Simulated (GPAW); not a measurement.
Consider LiB (P6_3/mmc).

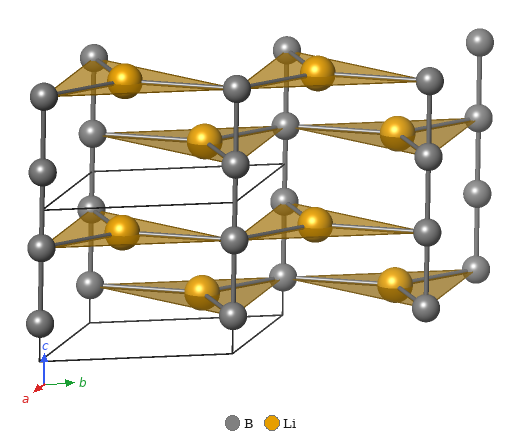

The structure (boron grey, lithium orange). 1×2×2 cells are drawn. Some periodic images of atoms are drawn too.

```xyz
4
Lattice="4.0097 0.0000 0.0000 -2.0049 3.4725 0.0000 0.0000 0.0000 3.0954" Properties=species:S:1:pos:R:3 pbc="T T T"
B     0.0000    0.0000    2.3215
B     0.0000    0.0000    0.7738
Li    2.0049    1.1575    2.3215
Li    0.0000    2.3150    0.7738
```

Absorber: atom 1, with 2 B at 1.55 Å (linear, site symmetry -6m2). Method: GPAW, LDA, excited-electron core hole (neutral cell), 12-atom cell with 5.1 Å between holes, 6×6×6 k points, dipole transitions, Gaussian full width 0.9 eV up to 4 eV, rising linearly to 3.5 eV at 25 eV.

Question: What does the B K edge look like?

Main maxima up to 24 eV above the zero (height): 1.2 eV (0.86), 4.3 eV (1.99), 7.5 eV (1.76), 11.5 eV (1.00) and 19.4 eV (1.15). A K edge sees empty p states on the absorber. The total-energy difference is 189.71 eV. One term is added: -5.56 eV, since the hole is spin-paired here and a spin-polarised one costs that much less in the free atom (computed apart). The photon energy is then 184.15 eV. The functional leaves an error in such absolute values: in the free atom LDA prices this hole 2.2 eV below PBE (computed apart), and PBE is itself good to a few eV.

The B K spectrum (energy from the lowest empty level; intensity scaled to a mean of 1 over the first 20 eV; polarised curves are means over the symmetry-equivalent atoms):

| E (eV) | isotropic | ε ⊥ c | ε ∥ c |
| --- | --- | --- | --- |
| -2.0 | 0.00 | 0.00 | 0.00 |
| -0.5 | 0.07 | 0.10 | 0.01 |
| 1.0 | 0.84 | 1.23 | 0.06 |
| 2.5 | 0.70 | 0.96 | 0.18 |
| 4.0 | 1.85 | 2.39 | 0.76 |
| 5.5 | 1.39 | 1.65 | 0.86 |
| 7.0 | 1.56 | 1.71 | 1.27 |
| 8.5 | 1.15 | 1.12 | 1.22 |
| 10.0 | 0.70 | 0.78 | 0.53 |
| 11.5 | 1.00 | 1.09 | 0.81 |
| 13.0 | 0.78 | 0.73 | 0.88 |
| 14.5 | 0.50 | 0.49 | 0.51 |
| 16.0 | 0.59 | 0.44 | 0.89 |
| 17.5 | 0.93 | 0.70 | 1.38 |
| 19.0 | 1.14 | 0.97 | 1.48 |
| 20.5 | 1.10 | 0.93 | 1.42 |
| 22.0 | 0.91 | 0.70 | 1.34 |
| 23.5 | 0.86 | 0.55 | 1.48 |
| 25.0 | 0.89 | 0.52 | 1.64 |
| 26.5 | 0.80 | 0.48 | 1.45 |
| 28.0 | 0.68 | 0.46 | 1.11 |
| 29.5 | 0.53 | 0.50 | 0.59 |

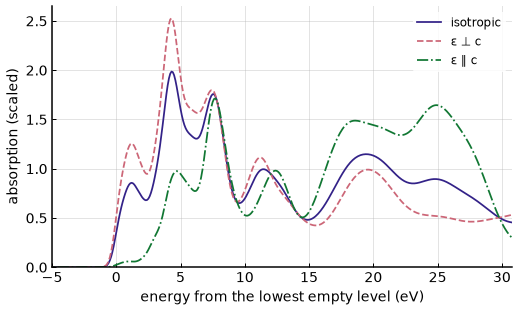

The B K edge.

The holes are only 5.1 Å apart, so the shape is probably not converged with cell size; no larger cell was run here. The structure is a computed Materials Project entry and may be a hypothetical form.

What the underlying runs cost (GPAW, LDA, LiB, cutoff 500 eV), all on 4 MPI ranks of AMD EPYC 7R13 (Zen 3), shared host:

| run | atoms | k-mesh | spectrum's k-mesh | empty bands | core hole | wall time |
| --- | --- | --- | --- | --- | --- | --- |
| SCF | 4 | 7×7×8 | – | – | – | 9.2 s |
| core-level spectrum | 12 | 5×5×5 | 6×6×6 | 80 | XCH | 91 s |

[Banner, clock and machine lines of the logs are left out without a mark of their own.]

[Logs are printed without paths, hosts, clocks, repeated set-up lines and the standing remarks that a program may print on its own settings, such as how far it seeks lower states.]

[Hosts, paths, dates, database ids (printed as entryN), source tags and the programs' standing remarks are cut or masked in the printed files.]

[Lists of maxima count a maximum above −3 eV only where it reaches 4 % of the highest in the window and stands out from its surroundings by 2 % of it (1.5 % where it reaches 55 %); shoulders and weaker maxima are passed over, and of the rest the first, up to two pre-edge ones and the few strongest are named.]
